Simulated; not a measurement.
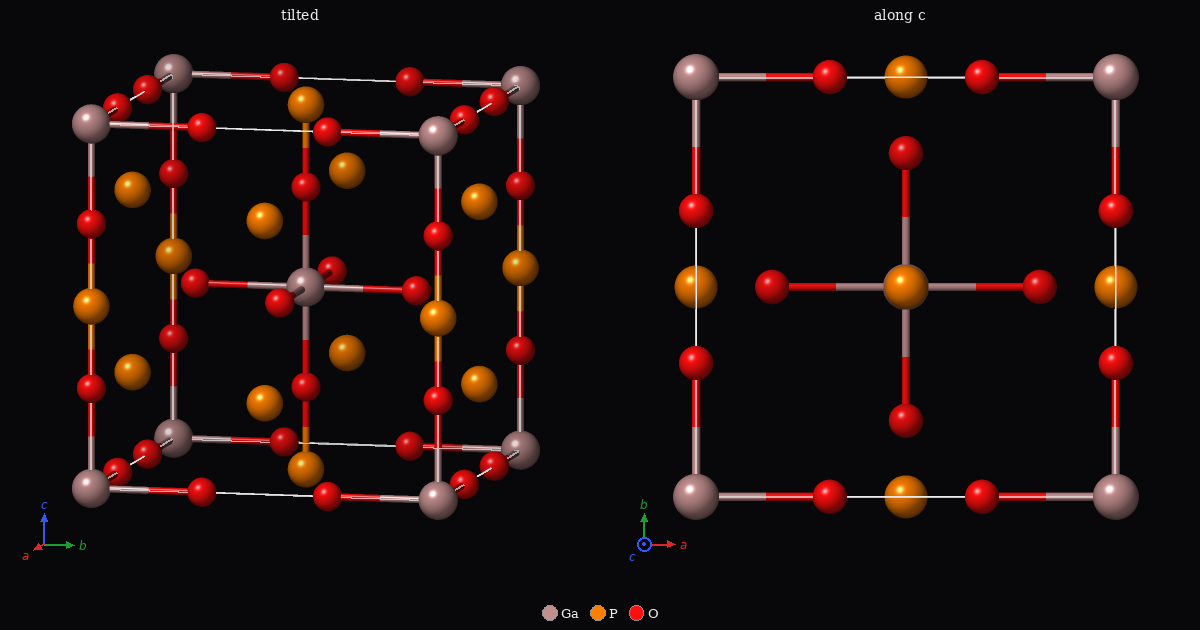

An orthographic ball-and-stick view of the structure, slightly off an axis and along the c axis. The conventional unit cell is outlined; an atom on or near a face, edge or corner is repeated at each equivalent position. Cell: a = 6.45 Å, b = 6.45 Å, c = 6.67 Å, α = 90.00°, β = 90.00°, γ = 90.00°.

It goes back to a structure type filled with these elements by a generator (whether the compound takes this form wasn't checked). Earlier steps of the study, as a rule a relaxation of our own, may have changed the cell and positions, so they can lie some per cent off the listed ones. It was the input of a calculation with the program.

Question: What structure is drawn here?

Answer: The solid is GaP3O6. Space group I4/mmm (No. 139), lattice body-centred tetragonal. One cell contains 2 Ga, 6 P, 12 O, 20 atoms in all.

Setup: DFT PBE, scalar-relativistic, plane waves, PAW; plane-wave cutoff 420 eV, k-points about 0.17 Å⁻¹ apart, Gaussian smearing of 0.1 eV, no spin polarisation.

Question: Does it come out as a metal, or with a gap?

Answer: A metal: bands cross the Fermi level.

Question: How charged are the atoms, by the Bader scheme?

Answer: Ga +1.95 e; P +1.37 to +2.09 e; O -1.36 to -1.02 e.

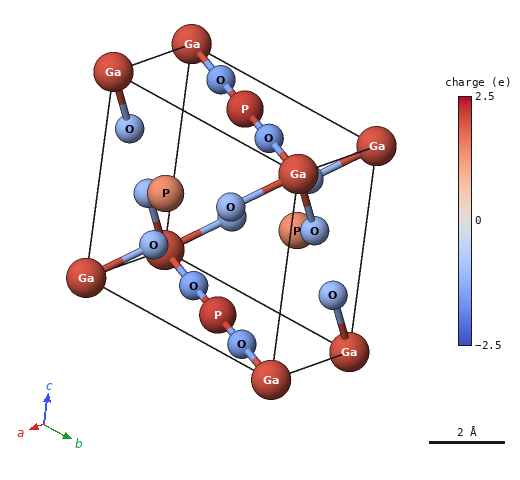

The atoms coloured by those charges. The run's cell of 10 atoms is drawn, so axes and origin can differ from the first picture.

Question: Does this geometry sit at a stationary point of the energy?

Answer: Yes. All forces vanish to within 0.01 eV/Å. The pressure is 0.0 GPa, close to zero.

The PBE single point behind this (10 atoms in its input) took 96 s (wall time) on one thread of Intel Xeon 6975P-C (Granite Rapids), with a peak memory of 0.86 GiB. Launch command: `dft run input.yaml --threads 1 --pin off --max-ram 2560MiB --backend cpu --events-out ev --progress --plain --runs-dir out`. The host was shared, and the program was a development build.
